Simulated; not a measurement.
# Electron bands of Yb

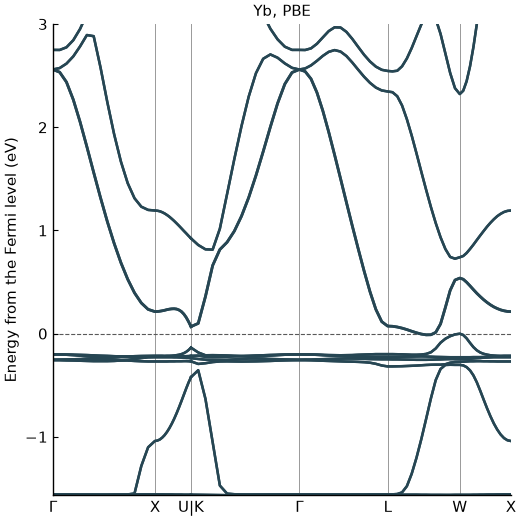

Yb in the cubic space group Fm3̄m, with a = 5.486 Å. These bands were computed with PBE and spin–orbit coupling (a plane-wave cutoff of 420 eV and 14 × 14 × 14 k-points). Zero is the Fermi level.

There is no gap: one band passes through the Fermi level on the path, each holding both spins. It runs from −0.01 eV between W and L (about 47 % of the way from W) to 2.56 eV at Γ.

Cost of the run (SCF, bands and DOS, PBE, spin-orbit, Yb, 1 atom, k-mesh 14×14×14, cutoff 420 eV, dense mesh 22×22×22): 4.3 min of wall time on 2 threads of Arm Neoverse V2, shared host.
